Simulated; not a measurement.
# Pt: a test of stability by relaxation, part 2 of 3

The task, for Pt: break the symmetry and see whether a relaxation comes back.

DFT PBEsol, scalar-relativistic, plane waves, PAW. Earlier steps stand in the parts before.

### 5 Relaxation of the disturbed structure

input.yaml

```yaml
crystal:
  lattice:
    - [-1.6538585026, 1.4219148713, 1.7179205728]
    - [1.5338882419, -1.3715601233, 1.5475955641]
    - [1.7119013668, 1.4296029874, -1.6675658248]
  atoms:
    - { symbol: Pt, position: [0.0, 0.0, 0.0] }
basis:
  ecutwfc: 420
kpoints:
  mp_grid: { grid: [16, 16, 16] }
hamiltonian:
  xc: pbesol
scf:
  occupations: { method: gaussian, width: 0.15 }
output:
  forces: true
  stress: true
  eigenvalues: true
relax:
  adjacent_minimum: "off"
  f_tol: 0.01
  max_steps: 80
  cell: { stress_tol: 0.1 }
```

The run is started by

```console
$ dft run input.yaml --threads 2 --pin off --max-ram 5120MiB --backend cpu --events-out ev --progress --plain --runs-dir out
```

Log:

```text
Warning: RAYON_NUM_THREADS=2 ignored (pool sized by the plan → 2); use --threads N
Engine: dft, aarch64-unknown-linux-gnu
Pseudopotentials: kind: paw
Pseudopotential: Pt, paw, valence charge 18, recommended cutoff 420 eV (normal), Pt.paw
Functional definition: PBEsol
  exchange = pbesol_x
  correlation = pbesol_c
Crystal: 1 atoms, lattice volume = 15.081 Å³
Basis set: ecut = 420 eV, 299 PW (Γ), exchange–correlation on 40×36×40 points (8 copies of the dense FFT grid, shifted against one another)
Bands: 13, of which v1, the nominal top of the filled ones, is band 9 counted from 1 (8 counted from 0)
Symmetry: 2 space group operations
Space group: P-1 (ITA 2), of the structure as read, at distance tolerance 2.5e-5 Å
k-points: 2052 of 4096
Non-local potential: Pt, projectors of the file, l = 0: 3, l = 1: 2, l = 2: 2, l = 3: 1
PAW form: soft (Blöchl's): semilocal exchange-correlation on the pseudo side does not see the compensation charge
PAW frozen core: Pt, regenerated for the run's functional, and the local potential with it (the file was generated under x = pbe(κ = 0.804, μ = 0.2195149727645171), c = pbe(β = 0.06672455060314922))
PAW one-centre angular grid: Pt, 590 points (default); XC on 64 Gauss nodes
Initial density: superposition of atomic densities (neutral atoms: chi_scale 0, normalization atom), corrected by the library's trained network
Initial wavefunctions: pseudopotential atomic-orbital guess
Functional: x = pbesol(κ = 0.804, μ = 0.12345679012345678), c = pbesol(β = 0.046)
SCF iter   1: F=—  HF=-12383.690803 eV  |F-HF|=—  |Δ(HF+E_count)|=         —  Δρ=7.48e-3  dr2=4.83e-3  ethr=1.77e-3  ⟨swp⟩=5.0  Hψ=145575  notcnv=0
preconditioner: auto → none  [metal: Δε(μ)=0.000 eV  Ē_g=14.196 eV  σ=0.150 eV  W_gap=0.00  n_scr=2 (ndim 8)  ℏωp=30.2 eV  f_vac=0.000  D(μ)=1.37/eV (n_scr^D=16)  sad-step TF]
SCF iter   2: F=—  HF=-12383.689598 eV  |F-HF|=—  |Δ(HF+E_count)|=   1.20e-3  Δρ=3.55e-3  dr2=9.96e-4  ethr=2.68e-5  ⟨swp⟩=1.3  Hψ=45290  notcnv=0
SCF iter   3: F=—  HF=-12383.689394 eV  |F-HF|=—  |Δ(HF+E_count)|=   2.03e-4  Δρ=3.87e-4  dr2=6.07e-6  ethr=5.53e-6  ⟨swp⟩=2.2  Hψ=35846  notcnv=0
SCF iter   4: F=—  HF=-12383.689400 eV  |F-HF|=—  |Δ(HF+E_count)|=   5.33e-6  Δρ=8.71e-5  dr2=4.71e-7  ethr=3.37e-8  ⟨swp⟩=2.3  Hψ=41930  notcnv=0
iter 5 did not close the SCF: its close was put off for the readings that it lacked (scf_convergence_deferred on its scf_iter line)
SCF iter   5: F=-12383.689400 eV  HF=-12383.689400 eV  |F-HF|=1.12e-8  |Δ(HF+E_count)|=    0.00e0  Δρ=1.79e-5  dr2=2.43e-8  ethr=2.62e-9  ⟨swp⟩=2.7  Hψ=45395  notcnv=0
SCF iter   6: F=-12383.689400 eV  HF=-12383.689400 eV  |F-HF|=3.27e-11  |Δ(HF+E_count)|=   2.44e-9  Δρ=2.59e-6  dr2=2.28e-10  ethr=1.35e-10  ⟨swp⟩=2.1  Hψ=89195  notcnv=0
SCF 1 converged in 6 iterations: F = -12383.689400 eV  dr2 = 2.28e-10
relax step   1: F+E_penalty+E_count = -12383.68939970 eV  Δ(F+E_penalty+E_count) = +0.000e0 eV  max|allowed force component| = 0.000e0 eV/Å  Δτ_max = 0.0000 Å  P = +4.692 GPa  Ω = 15.081 Å³  (6 SCF iters, dr2 threshold 1.00e-7 eV, accepted)
Crystal: 1 atoms, lattice volume = 15.277 Å³
Basis set: ecut = 420 eV, 303 PW (Γ), exchange–correlation on 40×36×40 points (8 copies of the dense FFT grid, shifted against one another)
Initial density: handed on by an earlier stage of this run
Initial wavefunctions: those handed on with the density
iter 1 solved again at ethr=2.70e-5 eV; its pass at ethr=3.10e-3 eV (dr2=4.87e-3 eV) is discarded
SCF iter   1: F=—  HF=-12383.785778 eV  |F-HF|=—  |Δ(HF+E_count)|=         —  Δρ=9.99e-3  dr2=4.41e-3  ethr=2.70e-5  ⟨swp⟩=1.7  Hψ=195447  notcnv=0
preconditioner: auto → none  [metal: Δε(μ)=0.001 eV  Ē_g=14.057 eV  σ=0.150 eV  W_gap=0.01  n_scr=4 (ndim 8)  ℏωp=30.0 eV  f_vac=0.000  D(μ)=1.34/eV (n_scr^D=16)]
SCF iter   2: F=—  HF=-12383.784697 eV  |F-HF|=—  |Δ(HF+E_count)|=   1.08e-3  Δρ=3.60e-3  dr2=3.85e-4  ethr=2.45e-5  ⟨swp⟩=2.0  Hψ=42696  notcnv=0
SCF iter   3: F=—  HF=-12383.784693 eV  |F-HF|=—  |Δ(HF+E_count)|=   4.50e-6  Δρ=1.17e-3  dr2=5.08e-5  ethr=2.14e-6  ⟨swp⟩=2.0  Hψ=39185  notcnv=0
SCF iter   4: F=—  HF=-12383.784683 eV  |F-HF|=—  |Δ(HF+E_count)|=   1.00e-5  Δρ=2.65e-4  dr2=2.60e-6  ethr=2.82e-7  ⟨swp⟩=2.7  Hψ=40364  notcnv=0
SCF iter   5: F=-12383.784683 eV  HF=-12383.784683 eV  |F-HF|=7.95e-9  |Δ(HF+E_count)|=   2.58e-7  Δρ=3.32e-5  dr2=3.21e-8  ethr=5.56e-10  ⟨swp⟩=3.0  Hψ=111072  notcnv=0
SCF 2 converged in 5 iterations: F = -12383.784683 eV  dr2 = 3.21e-8
relax step   2: F+E_penalty+E_count = -12383.78468294 eV  Δ(F+E_penalty+E_count) = -9.528e-2 eV  max|allowed force component| = 0.000e0 eV/Å  Δτ_max = 0.0000 Å  P = -1.838 GPa  Ω = 15.277 Å³  energy of the carried Pulay correction = -1.108e-4 eV  (5 SCF iters, dr2 threshold 1.00e-7 eV, accepted)
Crystal: 1 atoms, lattice volume = 15.094 Å³
Basis set: ecut = 420 eV, 305 PW (Γ), exchange–correlation on 40×36×40 points (8 copies of the dense FFT grid, shifted against one another)
iter 1 solved again at ethr=2.57e-5 eV; its pass at ethr=3.10e-3 eV (dr2=4.62e-3 eV) is discarded
SCF iter   1: F=—  HF=-12383.810067 eV  |F-HF|=—  |Δ(HF+E_count)|=         —  Δρ=1.01e-2  dr2=4.13e-3  ethr=2.57e-5  ⟨swp⟩=1.9  Hψ=194292  notcnv=0
preconditioner: auto → none  [metal: Δε(μ)=0.002 eV  Ē_g=14.277 eV  σ=0.150 eV  W_gap=0.01  n_scr=4 (ndim 8)  ℏωp=30.2 eV  f_vac=0.000  D(μ)=1.23/eV (n_scr^D=16)]
SCF iter   2: F=—  HF=-12383.808956 eV  |F-HF|=—  |Δ(HF+E_count)|=   1.11e-3  Δρ=3.94e-3  dr2=4.50e-4  ethr=2.29e-5  ⟨swp⟩=1.9  Hψ=39803  notcnv=0
SCF iter   3: F=—  HF=-12383.808907 eV  |F-HF|=—  |Δ(HF+E_count)|=   4.84e-5  Δρ=1.04e-3  dr2=4.76e-5  ethr=2.50e-6  ⟨swp⟩=2.0  Hψ=42300  notcnv=0
SCF iter   4: F=—  HF=-12383.808889 eV  |F-HF|=—  |Δ(HF+E_count)|=   1.88e-5  Δρ=2.37e-4  dr2=2.51e-6  ethr=2.65e-7  ⟨swp⟩=2.2  Hψ=37271  notcnv=0
SCF iter   5: F=-12383.808889 eV  HF=-12383.808889 eV  |F-HF|=7.06e-9  |Δ(HF+E_count)|=   1.43e-7  Δρ=3.15e-5  dr2=3.20e-8  ethr=5.56e-10  ⟨swp⟩=3.0  Hψ=107838  notcnv=0
SCF 3 converged in 5 iterations: F = -12383.808889 eV  dr2 = 3.20e-8
relax step   3: F+E_penalty+E_count = -12383.80888854 eV  Δ(F+E_penalty+E_count) = -2.421e-2 eV  max|allowed force component| = 0.000e0 eV/Å  Δτ_max = 0.0000 Å  P = +2.198 GPa  Ω = 15.094 Å³  energy of the carried Pulay correction = -3.454e-5 eV  (5 SCF iters, dr2 threshold 1.00e-7 eV, accepted)
Crystal: 1 atoms, lattice volume = 15.237 Å³
iter 1 solved again at ethr=6.27e-7 eV; its pass at ethr=3.10e-3 eV (dr2=1.13e-4 eV) is discarded
SCF iter   1: F=—  HF=-12383.810020 eV  |F-HF|=—  |Δ(HF+E_count)|=         —  Δρ=1.52e-3  dr2=1.20e-4  ethr=6.27e-7  ⟨swp⟩=2.1  Hψ=194142  notcnv=0
preconditioner: auto → none  [metal: Δε(μ)=0.002 eV  Ē_g=14.163 eV  σ=0.150 eV  W_gap=0.01  n_scr=4 (ndim 8)  ℏωp=30.1 eV  f_vac=0.000  D(μ)=1.25/eV (n_scr^D=16)]
SCF iter   2: F=—  HF=-12383.809996 eV  |F-HF|=—  |Δ(HF+E_count)|=   2.40e-5  Δρ=5.83e-4  dr2=1.23e-5  ethr=6.27e-7  ⟨swp⟩=2.4  Hψ=39517  notcnv=0
SCF iter   3: F=—  HF=-12383.809994 eV  |F-HF|=—  |Δ(HF+E_count)|=   2.63e-6  Δρ=1.87e-4  dr2=1.74e-6  ethr=6.86e-8  ⟨swp⟩=2.1  Hψ=45337  notcnv=0
SCF iter   4: F=-12383.809993 eV  HF=-12383.809993 eV  |F-HF|=5.44e-9  |Δ(HF+E_count)|=   4.90e-8  Δρ=3.45e-5  dr2=5.75e-8  ethr=5.56e-10  ⟨swp⟩=3.0  Hψ=103267  notcnv=0
SCF 4 converged in 4 iterations: F = -12383.809993 eV  dr2 = 5.75e-8
relax step   4: F+E_penalty+E_count = -12383.80999345 eV  Δ(F+E_penalty+E_count) = -1.105e-3 eV  max|allowed force component| = 0.000e0 eV/Å  Δτ_max = 0.0000 Å  P = -0.624 GPa  Ω = 15.237 Å³  energy of the carried Pulay correction = -9.138e-5 eV  (4 SCF iters, dr2 threshold 1.00e-7 eV, accepted)
Crystal: 1 atoms, lattice volume = 15.205 Å³
iter 1 solved again at ethr=8.42e-8 eV; its pass at ethr=3.10e-3 eV (dr2=1.52e-5 eV) is discarded
SCF iter   1: F=—  HF=-12383.810101 eV  |F-HF|=—  |Δ(HF+E_count)|=         —  Δρ=3.08e-4  dr2=5.52e-6  ethr=8.42e-8  ⟨swp⟩=2.7  Hψ=174738  notcnv=0
preconditioner: auto → none  [metal: Δε(μ)=0.005 eV  Ē_g=14.179 eV  σ=0.150 eV  W_gap=0.02  n_scr=4 (ndim 8)  ℏωp=30.1 eV  f_vac=0.000  D(μ)=1.24/eV (n_scr^D=16)]
SCF iter   2: F=—  HF=-12383.810099 eV  |F-HF|=—  |Δ(HF+E_count)|=   1.67e-6  Δρ=1.38e-4  dr2=6.84e-7  ethr=3.07e-8  ⟨swp⟩=2.4  Hψ=37265  notcnv=0
SCF iter   3: F=—  HF=-12383.810099 eV  |F-HF|=—  |Δ(HF+E_count)|=   9.18e-9  Δρ=5.25e-5  dr2=1.08e-7  ethr=5.56e-10  ⟨swp⟩=5.0  Hψ=122953  notcnv=0
SCF iter   4: F=-12383.810099 eV  HF=-12383.810099 eV  |F-HF|=2.38e-10  |Δ(HF+E_count)|=   1.02e-8  Δρ=6.22e-6  dr2=1.46e-9  ethr=5.56e-10  ⟨swp⟩=4.0  Hψ=79885  notcnv=0
SCF 5 converged in 4 iterations: F = -12383.810099 eV  dr2 = 1.46e-9
relax step   5: F+E_penalty+E_count = -12383.81009899 eV  Δ(F+E_penalty+E_count) = -1.055e-4 eV  max|allowed force component| = 0.000e0 eV/Å  Δτ_max = 0.0000 Å  P = +0.009 GPa  Ω = 15.205 Å³  energy of the carried Pulay correction = -7.769e-5 eV  (4 SCF iters, dr2 threshold 1.00e-7 eV, accepted)
Basis set: ecut = 420 eV, 305 PW (Γ), exchange–correlation on 40×40×40 points (8 copies of the dense FFT grid, shifted against one another)
Initial wavefunctions: pseudopotential atomic-orbital guess (no wavefunctions were taken with the density)
iter 1 solved again at ethr=1.44e-8 eV; its pass at ethr=3.10e-3 eV (dr2=2.58e-6 eV) is discarded
SCF iter   1: F=—  HF=-12383.810186 eV  |F-HF|=—  |Δ(HF+E_count)|=         —  Δρ=2.80e-4  dr2=8.03e-7  ethr=1.44e-8  ⟨swp⟩=2.8  Hψ=214439  notcnv=0
SCF iter   2: F=—  HF=-12383.810189 eV  |F-HF|=—  |Δ(HF+E_count)|=   2.99e-6  Δρ=1.35e-4  dr2=1.57e-7  ethr=4.46e-9  ⟨swp⟩=1.1  Hψ=27322  notcnv=0
SCF iter   3: F=—  HF=-12383.810190 eV  |F-HF|=—  |Δ(HF+E_count)|=   1.12e-6  Δρ=2.09e-5  dr2=1.66e-8  ethr=8.72e-10  ⟨swp⟩=2.2  Hψ=34748  notcnv=0
SCF iter   4: F=—  HF=-12383.810190 eV  |F-HF|=—  |Δ(HF+E_count)|=   1.74e-8  Δρ=4.84e-6  dr2=4.99e-10  ethr=9.21e-11  ⟨swp⟩=2.3  Hψ=40051  notcnv=0
SCF iter   5: F=-12383.810190 eV  HF=-12383.810190 eV  |F-HF|=3.09e-11  |Δ(HF+E_count)|=   1.24e-9  Δρ=9.11e-7  dr2=1.86e-11  ethr=1.00e-12  ⟨swp⟩=2.7  Hψ=101151  notcnv=0
SCF 6 converged in 5 iterations: F = -12383.810190 eV  dr2 = 1.86e-11
relax step   6: F+E_penalty+E_count = -12383.81018970 eV  Δ(F+E_penalty+E_count) = -9.071e-5 eV  max|allowed force component| = 0.000e0 eV/Å  Δτ_max = 0.0000 Å  P = +0.049 GPa  Ω = 15.205 Å³  stress off target by 1.22e-1 GPa  SCF on the basis re-selected at this cell (its energy is not comparable with the rows above)  (5 SCF iters)
basis re-selected at this cell: Δ(F+E_penalty+E_count) = -9.071e-5 eV, ΔP = +0.040 GPa vs the last step (what re-selecting the basis moved, of the pressure what is left beyond the Pulay correction that the steps carried, after the strain that the cell walked since its last selection, with what the two solves' SCF thresholds leave and, on support functions, any second-order correction that the steps lacked; it is no measure of the basis error at this ecutwfc). The dense FFT grid was sized anew with the basis: this SCF ran on 20×20×20 points, the steps before it on 20×18×20, so part of this shift can come from that change (see relax.cell in the input reference). This SCF's stress stands 1.22e-1 GPa from its target on what of the cell is left free (relax.cell.stress_tol is 1.00e-1 GPa) and its largest allowed force component is 0.00e0 eV/Å (relax.f_tol is 1.00e-2 eV/Å): not within both, so this SCF does not close the relaxation
Crystal: 1 atoms, lattice volume = 15.208 Å³
iter 1 solved again at ethr=5.37e-8 eV; its pass at ethr=3.10e-3 eV (dr2=9.67e-6 eV) is discarded
SCF iter   1: F=—  HF=-12383.810195 eV  |F-HF|=—  |Δ(HF+E_count)|=         —  Δρ=1.99e-4  dr2=1.40e-6  ethr=5.37e-8  ⟨swp⟩=3.2  Hψ=176518  notcnv=0
preconditioner: auto → none  [metal: Δε(μ)=0.007 eV  Ē_g=14.176 eV  σ=0.150 eV  W_gap=0.03  n_scr=4 (ndim 8)  ℏωp=30.1 eV  f_vac=0.000  D(μ)=1.24/eV (n_scr^D=16)]
SCF iter   2: F=—  HF=-12383.810195 eV  |F-HF|=—  |Δ(HF+E_count)|=   1.98e-7  Δρ=9.81e-5  dr2=2.73e-7  ethr=7.80e-9  ⟨swp⟩=1.2  Hψ=27814  notcnv=0
SCF iter   3: F=-12383.810196 eV  HF=-12383.810196 eV  |F-HF|=3.58e-9  |Δ(HF+E_count)|=   1.02e-7  Δρ=1.19e-5  dr2=8.52e-9  ethr=2.06e-10  ⟨swp⟩=3.1  Hψ=99509  notcnv=0
SCF 7 converged in 3 iterations: F = -12383.810196 eV  dr2 = 8.52e-9
relax step   7: F+E_penalty+E_count = -12383.81019556 eV  Δ(F+E_penalty+E_count) = -5.857e-6 eV  max|allowed force component| = 0.000e0 eV/Å  Δτ_max = 0.0000 Å  P = -0.003 GPa  Ω = 15.208 Å³  energy of the carried Pulay correction = -1.110e-6 eV  (3 SCF iters, dr2 threshold 3.70e-8 eV, accepted)
iter 1 solved again at ethr=1.30e-8 eV; its pass at ethr=3.10e-3 eV (dr2=2.34e-6 eV) is discarded
SCF iter   1: F=—  HF=-12383.810197 eV  |F-HF|=—  |Δ(HF+E_count)|=         —  Δρ=1.13e-5  dr2=8.48e-9  ethr=1.30e-8  ⟨swp⟩=2.8  Hψ=215076  notcnv=0
SCF iter   2: F=—  HF=-12383.810197 eV  |F-HF|=—  |Δ(HF+E_count)|=   2.40e-7  Δρ=4.70e-6  dr2=7.82e-10  ethr=4.71e-11  ⟨swp⟩=2.1  Hψ=41481  notcnv=0
SCF iter   3: F=—  HF=-12383.810197 eV  |F-HF|=—  |Δ(HF+E_count)|=  3.35e-10  Δρ=2.38e-6  dr2=1.46e-10  ethr=4.34e-12  ⟨swp⟩=2.7  Hψ=38974  notcnv=0
SCF iter   4: F=-12383.810197 eV  HF=-12383.810197 eV  |F-HF|=5.46e-12  |Δ(HF+E_count)|=  1.64e-10  Δρ=7.48e-7  dr2=2.03e-11  ethr=1.00e-12  ⟨swp⟩=4.2  Hψ=88278  notcnv=0
SCF 8 converged in 4 iterations: F = -12383.810197 eV  dr2 = 2.03e-11
relax step   8: F+E_penalty+E_count = -12383.81019693 eV  Δ(F+E_penalty+E_count) = -1.372e-6 eV  max|allowed force component| = 0.000e0 eV/Å  Δτ_max = 0.0000 Å  P = -0.003 GPa  Ω = 15.208 Å³  stress off target by 7.97e-3 GPa  SCF on the basis re-selected at this cell (its energy is not comparable with the rows above)  (4 SCF iters)
basis re-selected at this cell: Δ(F+E_penalty+E_count) = -1.372e-6 eV, ΔP = +0.000 GPa vs the last step (what re-selecting the basis moved, of the pressure what is left beyond the Pulay correction that the steps carried, after the strain that the cell walked since its last selection, with what the two solves' SCF thresholds leave and, on support functions, any second-order correction that the steps lacked; it is no measure of the basis error at this ecutwfc). This SCF's stress stands 7.97e-3 GPa from its target on what of the cell is left free (relax.cell.stress_tol is 1.00e-1 GPa) and its largest allowed force component is 0.00e0 eV/Å (relax.f_tol is 1.00e-2 eV/Å): within both
SCF converged after 4 iterations
Free energy (F): -12383.810197 eV
Harris-Foulkes:  -12383.810197 eV  (|F-HF|=5.46e-12)
Internal energy: -12383.796237 eV  (E = F + TS)
E sigma→0 (E₀):  -12383.803217 eV
Entropy (-TS):   -0.013960 eV (-13.960 meV/atom)
Fermi energy:    22.904906 eV
--- Per-component energies (eV) ---
  E_band       = -136.815152
  E_kinetic    = 638.102142
  E_local      = -1484.099170  (includes V_loc(G=0)·N_el)
  E_nonlocal   = 202.777312
  E_hartree    = 550.066156
  E_xc         = -260.518837
  E_vxc        = -302.645531  (∫ρ·V_xc dr)
  E_paw        = -9316.323195  (= ΣΔE_a)
  E_vpaw       = -291.082427  (= ΣTr[D̂ρ^β])
  E_aug_tail   = 0.000177  (compensation charges beyond the density's cutoff)
  E_ewald      = -2714.087802
  E_core_change = 0.286981  (= ΣΔE_core)
  E_smearing   = -0.013960  (= −TS)
  E_closure    = 0.000000  (closes the sum)
  Σ components = -12383.810197   (vs F -12383.810197, Δ=0.00e0)
--- Forces (eV/Å), atoms counted from 1 ---
  atom   1  Pt     0.00000000     0.00000000     0.00000000
  max |Σ_I F_I| component: 0.00e0 eV/Å
--- Stress (GPa, compression-positive) ---
        0.003465       0.000782       0.000386
        0.000782      -0.004113       0.001051
        0.000385       0.001051      -0.007685
  P = ⅓ Tr σ = -0.0028 GPa (-0.028 kbar)
--- Band table (eV; the first three rows and the last of 2052) ---
  k-point 0: bands = ["-75.6220", "-29.6271", "-29.5234", "-29.5232", "12.7533", "17.9063", "19.6587", "20.0618", "20.0652", "22.5485", "38.3930", "38.4000", "43.5303"]
  k-point 1: bands = ["-75.6203", "-29.6444", "-29.5298", "-29.5294", "12.9397", "17.9675", "19.7102", "20.0231", "20.0254", "22.4628", "38.6364", "38.6829", "43.1537"]
  k-point 2: bands = ["-75.6155", "-29.6972", "-29.5464", "-29.5445", "13.4792", "18.0798", "19.6019", "20.0011", "20.1903", "22.2492", "39.1932", "39.5056", "41.9877"]
  k-point 2051: bands = ["-75.5666", "-29.8983", "-29.8976", "-29.8305", "15.9344", "16.2416", "23.1589", "23.1600", "23.6979", "28.3498", "28.3644", "34.8117", "35.4000"]
--- Relaxed structure (6 steps of the walk, 6 accepted, 2 SCFs on fresh bases) ---
  F+E_penalty+E_count = -12383.81019693 eV   max|allowed force component| = 0.000e0 eV/Å   (the final SCF, on the basis selected at the relaxed cell)
  cell:  # Å, volume = 15.2080 Å³
    - [-1.6738553079279332, 1.3521054161064059, 1.6800776558113586]
    - [1.6738791531744202, -1.358229356282223, 1.6751214907573442]
    - [1.67949568061457, 1.3512117422424457, -1.6751654493419432]
  atoms:
    - { symbol: Pt, position: [0.0, 0.0, 0.0] }
```

Run time: 99 s. Hardware: 2 threads of Arm Neoverse V2, shared host; peak memory 0.71 GiB.

Relaxation path:

| step | E - E(step 1) (eV/cell) | largest force component (eV/Å) | pressure (GPa) | volume (Å³) |
| --- | --- | --- | --- | --- |
| 1 | 0.0000 | 0.0000 | 4.69 | 15.08 |
| 2 | -0.0953 | 0.0000 | -1.84 | 15.28 |
| 3 | -0.1195 | 0.0000 | 2.20 | 15.09 |
| 4 | -0.1206 | 0.0000 | -0.62 | 15.24 |
| 5 | -0.1207 | 0.0000 | 0.01 | 15.20 |
| 6 | -0.1208 | 0.0000 | 0.05 | 15.20 |
| 7 | -0.1208 | 0.0000 | 0.00 | 15.21 |
| 8 | -0.1208 | 0.0000 | 0.00 | 15.21 |

Step 1 is the start. Steps 6, 8 each repeat the geometry before them on a plane-wave basis chosen anew, so the energy can jump there without any move.

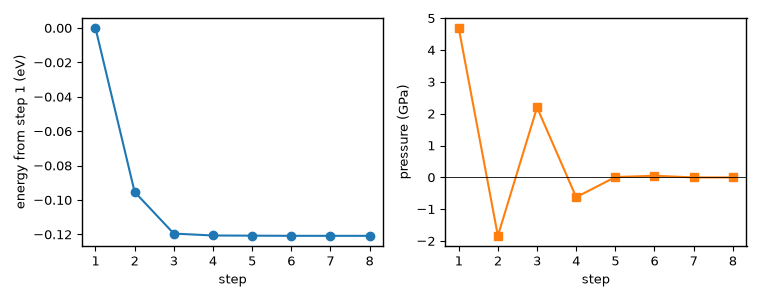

Energy and pressure along the relaxation.

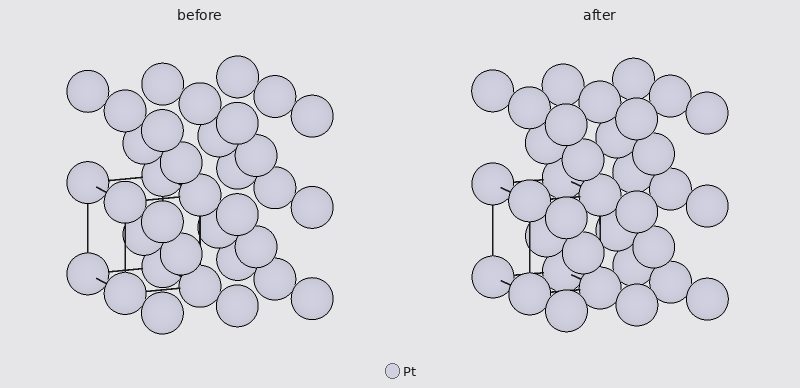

The structure before (left) and after (right) the relaxation, drawn at the same scale.

|  | before | after | change |
| --- | --- | --- | --- |
| a (Å) | 2.776 | 2.730 | -1.7 % |
| b (Å) | 2.575 | 2.730 | +6.0 % |
| c (Å) | 2.785 | 2.730 | -2.0 % |
| α (°) | 105.50 | 104.22 | -1.2 % |
| β (°) | 118.28 | 120.64 | +2.0 % |
| γ (°) | 104.82 | 104.17 | -0.6 % |
| volume (Å³/atom) | 15.08 | 15.21 | +0.8 % |
| shortest distance (Å) | 2.575 | 2.703 | +5.0 % |
| space group (0.01 Å) | P-1 | I4/mmm | changed |

### 6 Breaking the symmetry

Cell sheared at random, sigma 0.01. Displacements in the unstrained cell, with the mean shift removed:

| atom | ux (Å) | uy (Å) | uz (Å) |
| --- | --- | --- | --- |
| Pt1 | 0.000 | 0.000 | 0.000 |

Strain (xx, yy, zz, yz, xz, xy; engineering shear): (-0.0142, 0.0023, 0.0119, 0.0115, -0.0189, 0.0101).

### 7 The disturbed cell, one point

input.yaml

```yaml
crystal:
  lattice:
    - [-1.5451551376, 1.5651386084, 1.6027721765]
    - [1.5156892706, -1.547243037, 1.5554107382]
    - [1.5608624555, 1.562950355, -1.5848766051]
  atoms:
    - { symbol: Pt, position: [0.0, 0.0, 0.0] }
basis:
  ecutwfc: 420
kpoints:
  mp_grid: { grid: [16, 16, 16] }
hamiltonian:
  xc: pbesol
scf:
  occupations: { method: gaussian, width: 0.15 }
output:
  forces: true
  stress: true
  eigenvalues: true
```

The run is started by

```console
$ dft run input.yaml --threads 2 --pin off --max-ram 5120MiB --backend cpu --events-out ev --progress --plain --runs-dir out
```

Log (excerpt; [...] marks lines left out):

```text
Warning: RAYON_NUM_THREADS=2 ignored (pool sized by the plan → 2); use --threads N
[...]
[... 3 set-up lines as earlier in the session ...]
[...]
Crystal: 1 atoms, lattice volume = 15.194 Å³
Basis set: ecut = 420 eV, 321 PW (Γ), exchange–correlation on 40×36×40 points (8 copies of the dense FFT grid, shifted against one another)
[...]
--- Forces (eV/Å), atoms counted from 1 ---
  atom   1  Pt     0.00000000     0.00000000     0.00000000
[...]
--- Stress (GPa, compression-positive) ---
       -0.958468      -1.889574       3.245230
       -1.889574       0.826922      -2.143808
        3.245231      -2.143809       1.884954
  P = ⅓ Tr σ = 0.5845 GPa (5.845 kbar)
--- Band table (eV; the first three rows and the last of 2052) ---
  k-point 0: bands = ["-75.4738", "-29.4331", "-29.4268", "-29.4215", "12.7890", "18.8121", "19.1046", "19.2476", "21.5881", "21.8586", "39.4391", "39.7659", "40.1127"]
[...]
```

Run time: 11 s. Hardware: 2 threads of Arm Neoverse V2, shared host; peak memory 0.64 GiB.

[end of part 2 of 3]
